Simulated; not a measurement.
## Electronic structure of SrCa$_{5}$N$_{4}$ in real space

The calculation's input:

```
crystal:
  lattice:
    - [7.4231546984, 0.0, 0.0]
    - [0.0, 8.8579731188, 0.0]
    - [0.0, 0.0, 6.1738422507]
  atoms:
    - { symbol: Sr, position: [0.0, 0.5, 0.2404103358] }
    - { symbol: Sr, position: [0.5, 0.0, 0.7595896642] }
    - { symbol: Ca, position: [0.2482349986, 0.3024896254, 0.7416798045] }
    - { symbol: Ca, position: [0.2482349986, 0.6975103746, 0.7416798045] }
    - { symbol: Ca, position: [0.7517650014, 0.3024896254, 0.7416798045] }
    - { symbol: Ca, position: [0.7517650014, 0.6975103746, 0.7416798045] }
    - { symbol: Ca, position: [0.2517650014, 0.1975103746, 0.2583201955] }
    - { symbol: Ca, position: [0.2517650014, 0.8024896254, 0.2583201955] }
    - { symbol: Ca, position: [0.7482349986, 0.1975103746, 0.2583201955] }
    - { symbol: Ca, position: [0.7482349986, 0.8024896254, 0.2583201955] }
    - { symbol: Ca, position: [0.5, 0.5, 0.2516888091] }
    - { symbol: Ca, position: [0.0, 0.0, 0.7483111909] }
    - { symbol: "N", position: [0.7292443566, 0.5, 0.0272207048] }
    - { symbol: "N", position: [0.2707556434, 0.5, 0.0272207048] }
    - { symbol: "N", position: [0.7707556434, 0.0, 0.9727792952] }
    - { symbol: "N", position: [0.2292443566, 0.0, 0.9727792952] }
    - { symbol: "N", position: [0.5, 0.2570343839, 0.4929872383] }
    - { symbol: "N", position: [0.5, 0.7429656161, 0.4929872383] }
    - { symbol: "N", position: [0.0, 0.2429656161, 0.5070127617] }
    - { symbol: "N", position: [0.0, 0.7570343839, 0.5070127617] }
basis:
  ecutwfc: 420
kpoints:
  mp_grid: { grid: [6, 4, 6] }
hamiltonian:
  xc: pbe
scf:
  occupations: { method: gaussian, width: 0.05 }
output:
  forces: true
  stress: true
  eigenvalues: true
  write_density: true
  write_potential: true
  elf: true
  volumetric_format: npy
```

Command:

```sh
dft run input.yaml --threads 4 --pin off --max-ram 7168MiB --backend cpu --events-out ev --progress --plain --runs-dir out
```

Below, planes, directions and counts refer to the conventional cell (a = 7.42 Å, b = 8.86 Å, c = 6.17 Å, α = 90.00°, β = 90.00°, γ = 90.00°).

Space group Pmmn; a structure from a database of computed crystals, not necessarily the ambient phase; changed on purpose from its base cell (strained and moved within the space group); not relaxed (largest force 1.3 eV/Å).

The calculation used DFT PBE, scalar-relativistic, plane waves, PAW.

The density is the valence pseudo-density of a PAW calculation; it isn't the true density close to the nuclei.

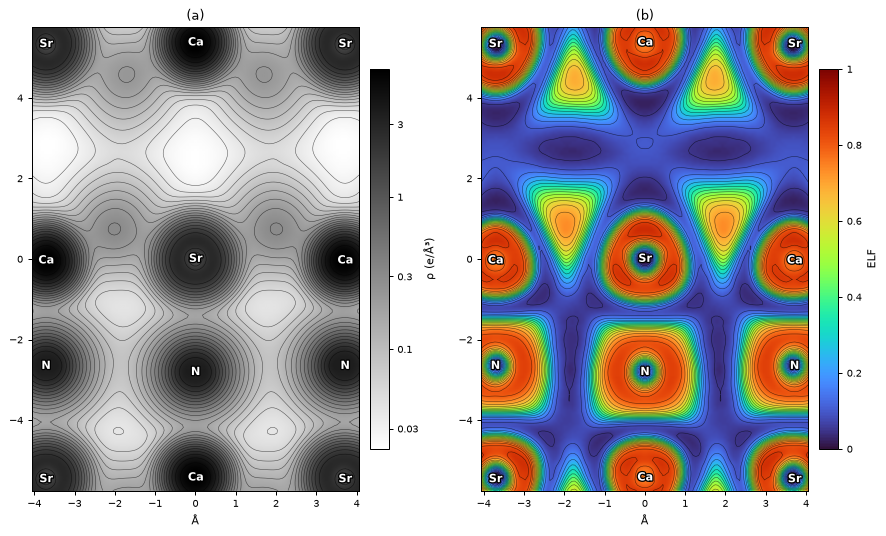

Figure 1. (a) valence charge density (pseudo); (b) ELF on the (011) plane of the conventional cell.

> Describe what can be read from this map.

- Atoms in the plane: Sr, Ca and N.
- Between the atoms the lowest density in this plane is 0.02 e/Å³.
- The features right at Sr and Ca lie inside the PAW spheres, where the map follows smoothed inner orbitals and isn't to be read closely.

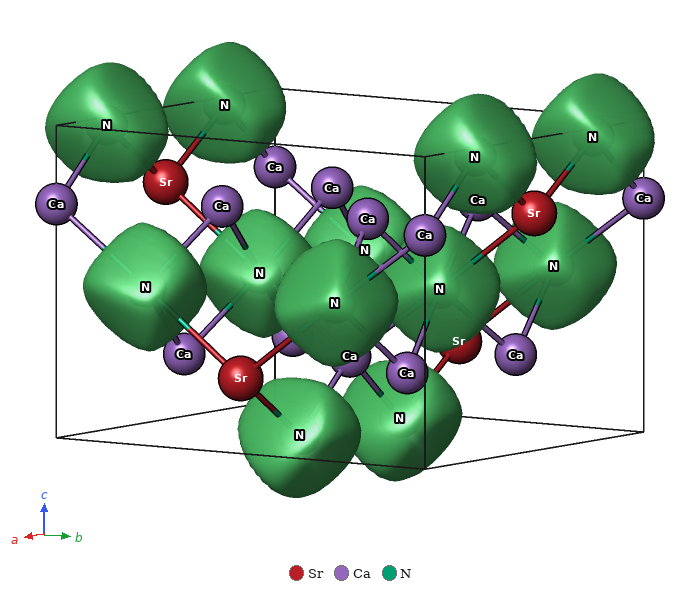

Figure 2. Isosurface of the ELF at 0.65 (green), seen at an oblique angle. Core shells and regions of very low density are left out. Sticks mark near contacts.

> Where are the electrons localised?

The surface consists of eight regions wrapped around N (the valence shell of each), counted in one cell of 20 atoms. Any copies at cell faces, edges or corners count once. Profiles from the grid: Ca–N (2.19 Å): the ELF peaks at about 0.85 in the valence shell of N, 0.7 Å from its nucleus, and is about 0.15 at the midpoint (a largely ionic contact). Sr–N (2.40 Å): the ELF peaks at about 0.80 in the valence shell of N, 0.7 Å from its nucleus, and drops to about 0.15 between the two atoms: a largely ionic contact.

Cost: the PBE single point behind this (20 atoms in its input) took 27 s on 4 threads of Intel Xeon 6975P-C (Granite Rapids), with a peak memory of 2 GiB. The host was shared, so the time is rough. The program was a development build.
